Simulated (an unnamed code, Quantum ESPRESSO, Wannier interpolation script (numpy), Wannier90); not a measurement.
# Fe: cost and accuracy of the Hall conductivities, part 2 of 2

Cheaper and tighter settings are run for Fe. Which results move, and what do they cost?

unnamed code; PBE, plane waves, spinors with spin–orbit coupling; Wannier interpolation.

So far. Step 5 (The state with spin–orbit coupling, the unnamed code): Against the run before, the free energy moves by -972 meV an atom. Step 6 (Overlaps and projections): The run wrote the overlaps, projections and energies for the next step.

## Step 7: Interpolation on dense meshes

Level of this step: Wannier interpolation of PBE plane-wave DFT on spinors with spin-orbit coupling, norm-conserving fully relativistic potentials; rigid bands, intrinsic parts; majority spin along the axis (Wannier interpolation script (numpy)).

The script again builds its own model from the overlaps and sums it.

Contents of berry.in:

```
seed = w
model = projections
fermi_energy = 18.33123
temperature = 300
threads = 16
electrons = 8
moments = 0.000 0.000 2.168
meshes = 49 49 49  105 105 105  154 154 154
reduce_mesh = true
outer_window = 9.82 64.55
frozen_window = 9.82 21.33
subspace_iterations = 15
spread_steps = 150
start = atomic
l_leaves_out = 2  # p shells of the metals
broadening = 0.1
plane = -0.5 -0.5 -0.0  1 0 0  0 1 0
plane_points = 61
node_window = 0.2
node_mesh = 14
tight_binding_limit = true
bands_file = bands.tsv
path = 0 0 0  0.5 -0.5 0.5  0 -0 0.5  0 0 0  0.25 0.25 0.25  0.5 -0.5 0.5
check_window = 1.5
```

Launch:

```console
python berry.py berry.in
```

Numbers of over 12 decimals in the logs are rounded to 6 here.

The log of the run:

```text
Wannier interpolation of Berry-phase quantities

 bands 44, functions 18, k-points 343 (7 7 7), neighbours 12
 states in the outer window: 28 to 35; frozen: 10 to 12
 subspace: Omega_I = 10.6186 A^2 after 15 iterations; least singular value of the projections 7.12e-02; spread descent 15 steps; share on the trial orbitals 0.9906
 total spread 17.2425 A^2
   n      centre (A)                     spread (A^2)
   1    0.0000    0.0000    0.0000     1.3764
   2    0.0000    0.0000    0.0000     1.4158
   3    0.0000    0.0000    0.0000     1.5808
   4    0.0000    0.0000    0.0000     1.6361
   5    0.0000    0.0000    0.0000     1.5808
   6    0.0000    0.0000    0.0000     1.6360
[...]
sums are averaged over 16 operations of the point group (8 with time reversal)
 Fermi level of the model for 8 electrons at 300 K: 18.3347 eV (+3 meV from the typed one)

 bands on the path within 1.5 eV of the Fermi level: miss against the run's own, r.m.s. 6.1 meV, largest 25 meV (639 levels)
 model ready after 19 s

 anomalous Hall conductivity at the Fermi level (S/cm)
   mesh            T = 0: yz          zx          xy    |  T: yz          zx          xy       seconds   points summed
   49   49   49          0.0         0.0      -770.9  |         0.0         0.0      -772.4      11.6    117649
  105  105  105          0.0         0.0      -824.2  |         0.0         0.0      -756.6      10.0     98784
  154  154  154          0.0         0.0      -759.4  |         0.0         0.0      -744.4      28.1    286062
 mesh 49 49 49: spin Hall z:xy x:yz y:zx     121.9     600.5     583.2; orbital    2388.1    2358.0    2401.0; Nernst   0.000   0.000   0.119
 mesh 105 105 105: spin Hall z:xy x:yz y:zx     119.1     658.8     650.3; orbital    2375.6    2380.3    2382.5; Nernst   0.000   0.000  -0.186
 mesh 154 154 154: spin Hall z:xy x:yz y:zx     114.5     628.1     634.5; orbital    2371.5    2368.6    2376.7; Nernst   0.000   0.000   0.029
 without the off-diagonal position elements, mesh 105 105 105, at T:         0.0         0.0      -752.1
 largest part removed by the averaging on the shifted mesh 49 49 49 (noise of model and mesh): ahc 2, shc 185, ohc 25

 at the Fermi level, T = 300 K: states below 8.000, density of states 1.010 /eV a cell
 anomalous Nernst conductivity yz zx xy (A/(m K)):     0.000     0.000     0.029
 plasma energies xx yy zz (eV):    6.434    6.434    6.413
 spin moment of the model (muB):    0.000    0.000    2.236
 orbital moment about the atoms (muB):   0.0000   0.0000   0.0505
 spin Hall conductivity ((hbar/e) S/cm); rows current, columns field
   x         0.0        0.0        0.0
             0.0        0.0      628.1
             0.0     -634.5        0.0
   y         0.0        0.0     -628.1
             0.0        0.0        0.0
           634.5        0.0        0.0
   z         0.0      114.5        0.0
          -114.5        0.0        0.0
             0.0        0.0        0.0
 orbital (atom-centred) Hall conductivity ((hbar/e) S/cm); rows current, columns field
   x         0.0        0.0        0.0
             0.0        0.0     2368.6
             0.0    -2376.7        0.0
   y         0.0        0.0    -2368.6
             0.0        0.0        0.0
          2376.7        0.0        0.0
   z         0.0     2371.5        0.0
         -2371.5        0.0        0.0
             0.0        0.0        0.0
[...]
curvature map on 61 x 61 points: largest |Omega| x y z (A^2)        2.9        2.9       15.4

 touching points of neighbouring bands within 0.2 eV: 16 found (4 s; the search isn't exhaustive)
    k (fractional)              lower band  E-EF (eV)  Chern number
   0.4514  -0.4514   0.2552        7       0.130 line or unresolved
  -0.4514   0.4514   0.2552        7       0.130 line or unresolved
  -0.4734  -0.4734   0.4734        6       0.075       +1
   0.2452  -0.2452   0.4257        7       0.032 line or unresolved
  -0.2452   0.2452   0.4257        7       0.032 line or unresolved
  -0.2582   0.2582  -0.4624        7       0.160 line or unresolved
   0.2582  -0.2582  -0.4624        7       0.160 line or unresolved
  -0.4424   0.4424   0.2521        7       0.099 line or unresolved
   0.4424  -0.4424   0.2521        7       0.099 line or unresolved
   0.4625  -0.4625   0.2582        7       0.161 line or unresolved
  -0.4625   0.4625   0.2582        7       0.161 line or unresolved
  -0.4272   0.4272   0.2459        7       0.039 line or unresolved
   0.4272  -0.4272   0.2459        7       0.039 line or unresolved
  -0.2615   0.2615  -0.4812        7       0.195 line or unresolved
   0.2615  -0.2615  -0.4812        7       0.195 line or unresolved
  -0.4326   0.4326   0.2483        7       0.062 line or unresolved

 done after 82 s
```

The job ended after 83 s (16 threads of Arm Neoverse N1, shared host; peak memory 0.63 GiB).

The model follows the run's bands within 1.5 eV of the Fermi energy to 6.1 meV r.m.s. and 25 meV at worst, inside the 50 and 400 meV that were set as limits.

On the meshes from coarse to fine the Hall conductivity along the spin axis at 300 K reads -772, -757 and -744 S/cm. The last step changes it by about 2 %, in the same direction as the step before and not much less, so it is still drifting.

On the meshes from coarse to fine the spin Hall component z:xy at 300 K reads 122, 119 and 114 (hbar/e) S/cm. The last step changes it by about 4 %, in the same direction as the step before and not much less, so it is still drifting.

## Step 8: SCF on spinors, the unnamed code

The chain is run anew with the cutoff, the self-consistent mesh, the Wannier mesh and the top of the frozen window raised together, so their effects aren't told apart.

Starting order: parallel moments, majority spin along (0.00, 0.00, 1.00).

Contents of input.yaml:

```yaml
crystal:
  lattice:
    - [-1.4201633333, 1.4201633333, 1.4201633333]
    - [1.4201633333, -1.4201633333, 1.4201633333]
    - [1.4201633333, 1.4201633333, -1.4201633333]
  atoms:
    - { symbol: Fe, position: [0.0, 0.0, 0.0], spin: 2.8, spin_axis: [0.0, 0.0, 1.0] }
kpoints:
  mp_grid: { grid: [13, 13, 13] }
  band_path:
    path:
      - [0.0, 0.0, 0.0]
      - [0.5, -0.5, 0.5]
      - [0.0, 0.0, 0.5]
      - [0.0, 0.0, 0.0]
      - [0.25, 0.25, 0.25]
      - [0.5, -0.5, 0.5]
    npoints: 15
scf:
  occupations: { method: fermi_dirac, width: 0.05 }
  n_extra_bands: 12
  max_iter: 120
hamiltonian:
  xc: pbe
  pseudopotentials: { kind: nc_fr }
magnetization:
  noncollinear: true
  spin_orbit: true
basis:
  ecutwfc: 1220.0
output:
  write_bands: true
  eigenvalues: true
checkpoint:
  write: ck
```

Launch:

```console
dft run input.yaml --threads 16 --pin off --max-ram 30720MiB --backend cpu --events-out ev --progress --plain --runs-dir out
```

The log of the run:

```text
[...]
Crystal: 1 atoms, lattice volume = 11.457 Å³
Basis set: ecut = 1220 eV, 1061 PW (Γ)
Bands: 28, of which v1, the nominal top of the filled ones, is band 16 counted from 1 (15 counted from 0)
Symmetry: 8 space group operations + 8 with time reversal
[...]
k-points: 196 of 2197 (time reversal used)
[...]
k-point 0: bands = [... 12 lower, 16.0319, 17.1906, 17.1982, 18.1346, 18.1566, 18.1877, 20.2426, 20.2437, ... 8 higher]
  k-point 1: bands = [... 12 lower, 16.1365, 17.1272, 17.2037, 18.0764, 18.1392, 18.3067, 20.1539, 20.2496, ... 8 higher]
  k-point 2: bands = [... 12 lower, 16.5042, 17.0184, 17.2224, 17.8581, 18.0517, 18.7142, 19.9770, 20.2715, ... 8 higher]
  k-point 195: bands = [... 12 lower, 18.2885, 18.3032, 18.3841, 20.7263, 20.7379, 20.8492, 27.3052, 27.6553, ... 8 higher]
[key lines of the parts left out:]
SCF converged after 13 iterations
Magnetization: |M| = 2.2567 μB,  M = (-0.0000, +0.0000, +2.2567) μB
Free energy (F): -3410.221243 eV
Fermi energy:    18.349202 eV
```

Wall time 14 s (16 threads); peak memory 0.9 GiB; 3.3 min of CPU time.

This step gave:

```yaml
fermi_energy: 18.35 eV
magnetization: 2.257 μB
```

The run ends ferromagnetic, in the typed pattern.

Against the run before, the free energy moves by -172 meV an atom.

## Step 9: The Wannier set

The Wannier step is made anew for this run.

Trial orbitals: Fe 4s, Fe 4p and Fe 3d (18 spinor functions). The windows are counted from the Fermi energy of the run before: outer to 48.0 eV above it, frozen to 4.0 eV.

input.yaml, the sections that differ from step 8:

```yaml
kpoints:
  mp_grid: { grid: [13, 13, 13] }
checkpoint:
  read: ck
  post_process_only: true
output:
  wannier:
    kmesh: [8, 8, 8]
    projections:
      - { species: Fe, l: s, shell: 4 }
      - { species: Fe, l: p, shell: 4 }
      - { species: Fe, l: d, shell: 3 }
    seedname: w
    disentanglement:
      window: [9.81, 66.35]
      frozen_window: [9.81, 22.35]
      conv_tol: 1.0e-07
      mix: 0.5
    minimise: true
    conv_tol: 1.0e-05
    max_iter: 1500
    write_tb: true
    ahc: { kmesh: [24, 24, 24], sigma_tolerance_s_per_cm: 25.0 }
# crystal, scf, hamiltonian, magnetization, basis: as in step 8
```

The log of the run:

```text
[...]
Fe: the file doesn't list 4p, so it is added from the neutral free atom
[...]
Crystal: 1 atoms, lattice volume = 11.457 Å³
Basis set: ecut = 1220 eV, 1061 PW (Γ)
Bands: 28, of which v1, the nominal top of the filled ones, is band 16 counted from 1 (15 counted from 0)
Symmetry: 8 space group operations + 8 with time reversal
[...]
k-points: 196 of 2197 (time reversal used)
[...]
k-point 2: bands = [... 12 lower, 16.5042, 17.0184, 17.2224, 17.8581, 18.0517, 18.7142, 19.9770, 20.2715, ... 8 higher]
  k-point 195: bands = [... 12 lower, 18.2885, 18.3032, 18.3841, 20.7263, 20.7379, 20.8492, 27.3052, 27.6553, ... 8 higher]
Wannier search: line search 1 of at most 1500: gauge-dependent spread (as the search counts it) 6.6693001 Å², largest recent change 2.8e0 Å² and fall left 1.5e-2 Å² against conv_tol 1.0e-5 Å², 0 stops escaped
[key lines of the parts left out:]
Magnetization: |M| = 2.2567 μB,  M = (-0.0000, -0.0000, +2.2567) μB
Free energy (F): -3410.221243 eV
Fermi energy:    18.349202 eV
```

Run time: 51 s. Hardware: 16 threads; peak memory 1.9 GiB.

Numbers from this step:

| Quantity | Value |
| --- | --- |
| gauge-invariant spread | 10.59 Å² |
| total spread | 13.10 Å² |
| line searches of the spread | 34 |
| subspace iterations | 90 |
| mean miss of frozen states between mesh points | 0.003151 eV |

The run warns that some states missed the solver's threshold; the test on the path below shows whether that reached the model.

## Step 10: Berry-phase sums

The script again builds its own model from the overlaps and sums it.

Contents of berry.in:

```
seed = w
model = projections
fermi_energy = 18.34920
temperature = 300
threads = 16
electrons = 8
moments = 0.000 -0.000 2.247
meshes = 48 48 48  104 104 104  160 160 160
reduce_mesh = true
outer_window = 9.81 65.08
frozen_window = 9.81 22.35
subspace_iterations = 15
spread_steps = 150
start = atomic
l_leaves_out = 2  # p shells of the metals
broadening = 0.05
plane = -0.5 -0.5 -0.0  1 0 0  0 1 0
plane_points = 61
node_window = 0.2
node_mesh = 14
tight_binding_limit = true
bands_file = bands.tsv
path = 0 0 0  0.5 -0.5 0.5  0 -0 0.5  0 0 0  0.25 0.25 0.25  0.5 -0.5 0.5
check_window = 1.5
```

Launch:

```console
python berry.py berry.in
```

The log of the run:

```text
Wannier interpolation of Berry-phase quantities

 bands 44, functions 18, k-points 512 (8 8 8), neighbours 12
 states in the outer window: 24 to 35; frozen: 10 to 12
 subspace: Omega_I = 10.8160 A^2 after 15 iterations; least singular value of the projections 6.99e-02; spread descent 17 steps; share on the trial orbitals 0.9915
 total spread 17.5964 A^2
   n      centre (A)                     spread (A^2)
   1    0.0000    0.0000    0.0000     1.4157
   2    0.0000    0.0000    0.0000     1.4575
   3    0.0000    0.0000    0.0000     1.6236
   4    0.0000    0.0000    0.0000     1.6864
   5    0.0000    0.0000    0.0000     1.6236
   6    0.0000    0.0000    0.0000     1.6864
[...]
sums are averaged over 16 operations of the point group (8 with time reversal)
 Fermi level of the model for 8 electrons at 300 K: 18.3390 eV (-10 meV from the typed one)

 bands on the path within 1.5 eV of the Fermi level: miss against the run's own, r.m.s. 2.5 meV, largest 16 meV (645 levels)
 model ready after 29 s

 anomalous Hall conductivity at the Fermi level (S/cm)
   mesh            T = 0: yz          zx          xy    |  T: yz          zx          xy       seconds   points summed
   48   48   48          0.0         0.0      -749.7  |         0.0         0.0      -735.9      12.0    110592
  104  104  104          0.0         0.0     -1113.4  |         0.0         0.0      -746.1      10.7    100352
  160  160  160          0.0         0.0      -784.9  |         0.0         0.0      -752.3      34.5    328192
 mesh 48 48 48: spin Hall z:xy x:yz y:zx     107.6     665.3     665.7; orbital    2334.7    2349.1    2318.4; Nernst   0.000   0.000   0.147
 mesh 104 104 104: spin Hall z:xy x:yz y:zx     115.7     669.4     686.0; orbital    2356.6    2351.2    2360.3; Nernst   0.000   0.000   0.354
 mesh 160 160 160: spin Hall z:xy x:yz y:zx     107.2     648.8     643.1; orbital    2353.8    2359.9    2362.1; Nernst   0.000   0.000  -0.132
 without the off-diagonal position elements, mesh 104 104 104, at T:         0.0         0.0      -741.5
 largest part removed by the averaging on the shifted mesh 48 48 48 (noise of model and mesh): ahc 7, shc 226, ohc 22

 at the Fermi level, T = 300 K: states below 8.000, density of states 1.013 /eV a cell
 anomalous Nernst conductivity yz zx xy (A/(m K)):     0.000     0.000    -0.132
 plasma energies xx yy zz (eV):    6.447    6.447    6.425
 spin moment of the model (muB):    0.000    0.000    2.265
 orbital moment about the atoms (muB):   0.0000   0.0000   0.0506
 spin Hall conductivity ((hbar/e) S/cm); rows current, columns field
   x         0.0        0.0        0.0
             0.0        0.0      648.8
             0.0     -643.1        0.0
   y         0.0        0.0     -648.8
             0.0        0.0        0.0
           643.1        0.0        0.0
   z         0.0      107.2        0.0
          -107.2        0.0        0.0
             0.0        0.0        0.0
 orbital (atom-centred) Hall conductivity ((hbar/e) S/cm); rows current, columns field
   x         0.0        0.0        0.0
             0.0        0.0     2359.9
             0.0    -2362.1        0.0
   y         0.0        0.0    -2359.9
             0.0        0.0        0.0
          2362.1        0.0        0.0
   z         0.0     2353.8        0.0
         -2353.8        0.0        0.0
             0.0        0.0        0.0
[...]
curvature map on 61 x 61 points: largest |Omega| x y z (A^2)        4.9        4.9       15.2

 touching points of neighbouring bands within 0.2 eV: 16 found (6 s; the search isn't exhaustive)
    k (fractional)              lower band  E-EF (eV)  Chern number
   0.0769  -0.0769   0.0780        8      -0.197 line or unresolved
  -0.2543   0.2543   0.4741        7       0.173 line or unresolved
   0.2543  -0.2543   0.4741        7       0.173 line or unresolved
   0.0350   0.0350  -0.0350        9      -0.154       -1
  -0.4721  -0.4721   0.4721        6       0.047       +1
   0.2407  -0.2407   0.4306        7       0.039 line or unresolved
  -0.2407   0.2407   0.4306        7       0.039 line or unresolved
   0.4236  -0.4236   0.2373        7       0.008 line or unresolved
  -0.4236   0.4236   0.2373        7       0.008 line or unresolved
   0.4240  -0.4240  -0.2375        7       0.010 line or unresolved
  -0.4240   0.4240  -0.2375        7       0.010 line or unresolved
  -0.2549   0.2549  -0.4780        7       0.180 line or unresolved
   0.2549  -0.2549  -0.4780        7       0.180 line or unresolved
   0.4459  -0.4459   0.2468        7       0.098 line or unresolved
  -0.4459   0.4459   0.2468        7       0.098 line or unresolved
  -0.0350  -0.0350   0.0350        9      -0.154       +1

 done after 103 s
```

Elapsed: 1.7 min, on 16 threads; peak memory 0.92 GiB.

The model follows the run's bands within 1.5 eV of the Fermi energy to 2.5 meV r.m.s. and 16 meV at worst, inside the 50 and 400 meV that were set as limits.

On the meshes from coarse to fine the Hall conductivity along the spin axis at 300 K reads -736, -746 and -752 S/cm. The last step changes it by under 1 %, so at the Fermi energy the sum has settled for this model.

On the meshes from coarse to fine the spin Hall component z:xy at 300 K reads 108, 116 and 107 (hbar/e) S/cm. The last step changes it by about 8 %.

## Step 11: Side by side

| run | Hall conductivity along the spin axis (S/cm) | spin Hall conductivity ((hbar/e) S/cm) | miss along the path near the Fermi energy, r.m.s. (eV) | core-minutes |
| --- | --- | --- | --- | --- |
| 860 eV, SCF 8×8×8, Wannier 6×6×6 | -631 | 41 | 0.0171 | – |
| 980 eV, SCF 10×10×10, Wannier 7×7×7 | -744 | 114 | 0.00613 | 29 |
| 1220 eV, SCF 13×13×13, Wannier 8×8×8 | -752 | 107 | 0.00252 | 45 |

The runs together. The anomalous Hall conductivity by shift of the Fermi energy, zero at the neutral filling:

| shift of the Fermi energy (eV) | 860 eV, SCF 8×8×8, Wannier 6×6×6 (S/cm) | 980 eV, SCF 10×10×10, Wannier 7×7×7 (S/cm) | 1220 eV, SCF 13×13×13, Wannier 8×8×8 (S/cm) |
| --- | --- | --- | --- |
| -1.4 | 362 | 87.2 | 228 |
| -1.2 | -800 | -1065 | -1081 |
| -1.0 | -1371 | -1430 | -1392 |
| -0.8 | 261 | 422 | 460 |
| -0.6 | 364 | 120 | 233 |
| -0.4 | -283 | -331 | -263 |
| -0.2 | -574 | -683 | -722 |
| 0.0 | -631 | -744 | -752 |
| 0.2 | -708 | -625 | -642 |
| 0.4 | -418 | -465 | -443 |
| 0.6 | -391 | -401 | -397 |
| 0.8 | -372 | -381 | -376 |
| 1.0 | -361 | -367 | -361 |
| 1.2 | -381 | -380 | -374 |
| 1.4 | -411 | -407 | -398 |

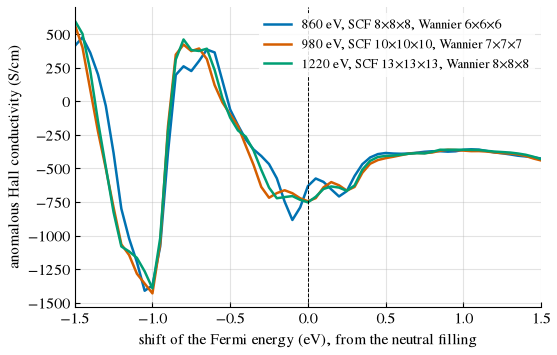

Anomalous Hall conductivity against shift of the Fermi energy.

## Step 12: Summary of results

```
Hall conductivity along the spin axis, 860 eV, SCF 8×8×8, Wannier 6×6×6     : -631 S/cm
Hall conductivity along the spin axis, 980 eV, SCF 10×10×10, Wannier 7×7×7  : -744 S/cm
Hall conductivity along the spin axis, 1220 eV, SCF 13×13×13, Wannier 8×8×8 : -752 S/cm
```

In words: From the first to the last of the runs compared the Hall conductivity along the spin axis goes from -631 to -752 S/cm; the last two runs agree within 2 %. In doubt for 860 eV, SCF 8×8×8, Wannier 6×6×6: the spin Hall value (on the coarsest mesh the averaging over the point group removed a part that isn't small against it). In doubt for 980 eV, SCF 10×10×10, Wannier 7×7×7: the spin Hall value (on the coarsest mesh the averaging over the point group removed a part that isn't small against it). In doubt for 1220 eV, SCF 13×13×13, Wannier 8×8×8: the spin Hall value (on the coarsest mesh the averaging over the point group removed a part that isn't small against it). The spin Hall value goes 41? → 114? → 107? (? marks a value in doubt). Some of the Wannier steps also ran the program's own minimisation, which adds to their cost and isn't used in the sums. Even the last cutoff lies under the one recommended for the potentials. The net moment goes 2.36 → 2.17 → 2.26 μB, and the miss along the path 17 → 6.1 → 2.5 meV. Only the intrinsic part is computed; wherever there are carriers, scattering adds side-jump and skew parts of either sign. The typed magnetic state was kept.

Computed beside measured (counted along the magnetisation):

| run | computed (S/cm) | measured | ratio |
| --- | --- | --- | --- |
| 860 eV, SCF 8×8×8, Wannier 6×6×6 | 631 | 1032 | 0.61 |
| 980 eV, SCF 10×10×10, Wannier 7×7×7 | 744 | 1032 | 0.72 |
| 1220 eV, SCF 13×13×13, Wannier 8×8×8 | 752 | 1032 | 0.73 |

**Verdict.** The last run gives 0.73 of the measured value, the right size but not more. The cited paper computes 753 S/cm itself, close to the value here, so the miss is not peculiar to this run. The direction of the moments in the measurement isn't matched here. Measured values hold side-jump and skew-scattering parts, disorder and temperature, and differ between samples; the intrinsic part is sensitive to where the functional puts states near the Fermi energy.

[Logs and program files are shortened in this print: banners, set-up blocks, solver, clock and traceback lines can be left out without a mark of their own.]

[Logs are printed without paths, hosts, clocks, repeated set-up lines and the standing remarks that a program may print on its own settings, such as how far it seeks lower states.]

[Hosts, paths, dates, database ids (printed as entryN), source tags and the programs' standing remarks are cut or masked in the printed files.]

[Where a cell is said to come from a database of computed structures, the database is the Materials Project.]

[Lattice constants of own cells that a recipe calls measured were typed without a cited source.]

[This study's Quantum ESPRESSO runs used version 7.5.]
